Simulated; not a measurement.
# B₂ClFH₃P: trial inputs and their diagnosis

2 inputs were typed for B₂ClFH₃P. Each is run as it stands; the log then has to tell whether the result can be used.

Method: the settings change from run to run; program: unnamed code, Gaussian basis.

## 1. The relaxed structure

The structure was relaxed beforehand with PBE0-D4 in a triple-zeta def2 set.

SMILES `BPB(F)Cl`, 8 atoms, charge 0, spin multiplicity 1.

Atoms are counted from 1 here; the program's logs count them from 0.

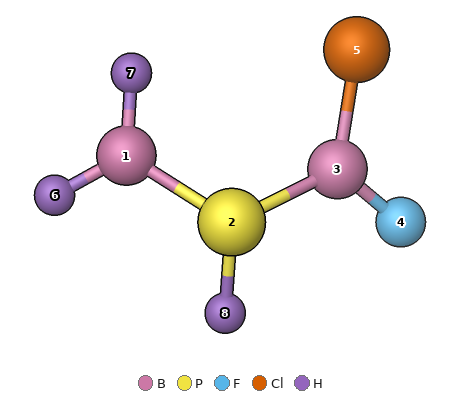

The geometry (boron pink, phosphorus yellow, fluorine blue, chlorine orange, hydrogen purple); atoms are numbered from 1 in the order of the file.

## 2. Try 1

Input file in.yaml:

```yaml
crystal:
  periodic: [false, false, false]
  atoms:
    - {symbol: B, position_ang: [-0.167005, 0.427517, 1.498250]}
    - {symbol: P, position_ang: [0.147156, -0.863836, 0.226399]}
    - {symbol: B, position_ang: [0.347177, -0.109475, -1.490935]}
    - {symbol: F, position_ang: [-0.202150, -0.684807, -2.541044]}
    - {symbol: Cl, position_ang: [1.338355, 1.308846, -1.735222]}
    - {symbol: H, position_ang: [-0.876451, 0.176895, 2.422080]}
    - {symbol: H, position_ang: [0.437695, 1.450276, 1.421949]}
    - {symbol: H, position_ang: [-0.932679, -1.762615, 0.142724]}
basis:
  gaussian: {orbitals: cc-pVTZ, fitting: {mean_field: cc-pVTZ-jkfit}}
total_charge: 1
magnetization: {spin_polarized: true, initial_magnetization: 1}
hamiltonian: {xc: {name: HF}}
correlation: {method: mp2, frozen_orbitals: {B: 0}}
accuracy: high
scf: {lower_state_search: off}
output: {forces: true}
```

On the command line:

```sh
> dft run in.yaml --threads 2 --pin off --events-out ev --progress --plain --max-ram 4352MiB
```

Log:

```text
Functional definition: HF
  name "HF"
  cite "Fock, Z. Phys. 61, 126 (1930) doi:10.1007/BF01340294"
  parent pbe
  exchange = exact_x
  correlation = 0
these checks for a lower state are left out or cut short: starts, cluster_reference, orbital_swaps, neighbouring_geometries, increment
Error: "frozen_orbitals" has no count for P
```

Run time: 0.05 s. Hardware: 2 threads of Intel Xeon at 2.80GHz, shared host.

Diagnosis: Refused before any calculation. Frozen orbitals are typed for one element alone, and the program wants a count for each. It also asks for charge 1 and multiplicity 2, another species or state than the molecule above. To mend it, leave frozen_orbitals out, or give every element a count that its core really has, and set charge and spin to those of the species named.

## 3. Try 2

Input file in.yaml:

```yaml
crystal:
  periodic: [false, false, false]
  atoms:
    - {symbol: B, position_ang: [-0.167005, 0.427517, 1.498250]}
    - {symbol: P, position_ang: [0.147156, -0.863836, 0.226399]}
    - {symbol: B, position_ang: [0.347177, -0.109475, -1.490935]}
    - {symbol: F, position_ang: [-0.202150, -0.684807, -2.541044]}
    - {symbol: Cl, position_ang: [1.338355, 1.308846, -1.735222]}
    - {symbol: H, position_ang: [-0.876451, 0.176895, 2.422080]}
    - {symbol: H, position_ang: [0.437695, 1.450276, 1.421949]}
    - {symbol: H, position_ang: [-0.932679, -1.762615, 0.142724]}
basis:
  gaussian: {orbitals: def2-TZVPP}
magnetization: {spin_polarized: true, initial_magnetization: 4}
hamiltonian: {xc: {name: r2SCAN50}}
output: {forces: true}
```

Launched as before.

Log, shortened:

```text
Functional definition: r2SCAN50
  name "r2SCAN50"
  cite "Bursch, Neugebauer, Ehlert & Grimme, J. Chem. Phys. 156, 134105 (2022) doi:10.1063/5.0086040"
  cite "Furness, Kaplan, Ning, Perdew & Sun, J. Phys. Chem. Lett. 11, 8208 (2020) doi:10.1021/acs.jpclett.0c02405"
  cite "Furness, Kaplan, Ning, Perdew & Sun, J. Phys. Chem. Lett. 11, 9248 (2020) doi:10.1021/acs.jpclett.0c03077"
  parent r2scan
[...]
1426 factors; their error is unknown
[...]
mean field -25920.40389288 eV, -952.5572735827 hartree, gradient 1.5e-5 eV, S^2 6.025776; 6 other end points of the search recorded, 0 dependent functions left out
[...]
reference -25920.40390304 eV, -952.5572739559 hartree; 29, 25 occupied and 190, 194 virtual orbitals, 1426 factors
Total energy: -25920.40390304 eV, -952.5572739559 hartree
Atom 0 at    -0.167005     0.427517     1.498250 Å, force     0.981318     3.096977     0.647619 eV/Å
Atom 1 at     0.147156    -0.863836     0.226399 Å, force    -0.270438    -2.356858     1.401053 eV/Å
Atom 2 at     0.347177    -0.109475    -1.490935 Å, force     0.491727     1.858742    -1.997606 eV/Å
Atom 3 at    -0.202150    -0.684807    -2.541044 Å, force    -0.704087    -1.182684    -0.213173 eV/Å
Atom 4 at     1.338355     1.308846    -1.735222 Å, force     0.273186     0.100369     0.589957 eV/Å
Atom 5 at    -0.876451     0.176895     2.422080 Å, force    -0.463436    -1.169434     0.141556 eV/Å
Atom 6 at     0.437695     1.450276     1.421949 Å, force    -0.235600    -0.262643    -0.088333 eV/Å
Atom 7 at    -0.932679    -1.762615     0.142724 Å, force    -0.072670    -0.084468    -0.481072 eV/Å
Dipole moment:    -0.124811    -0.539318     0.349890 e Å
```

It took 30 s on 2 threads of Intel Xeon at 2.80GHz, shared host; peak memory 0.84 GiB.

Diagnosis: The run converged, but a converged run isn't a right one. The spin is set far too high for this molecule. It asks for 4 unpaired electrons; the ground state has 0. Its energy belongs to an excited spin state, not the ground state. Cure: set initial_magnetization back to that of the ground state.

## 4. Summary

| try | level | ended | cause | time |
| --- | --- | --- | --- | --- |
| 1 | MP2/cc-pVTZ | refused | frozen orbitals are typed for one element alone, and the program wants a count for each | 0.05 s |
| 2 | r2SCAN50/def2-TZVPP | converged | the spin is set far too high for this molecule | 30 s |

**Reading.** 1 refused, 1 converged. A refusal costs next to no computing time. The dangerous case is the input that converges on a wrong geometry, charge, spin, basis or grid: often only a look at the input shows it.
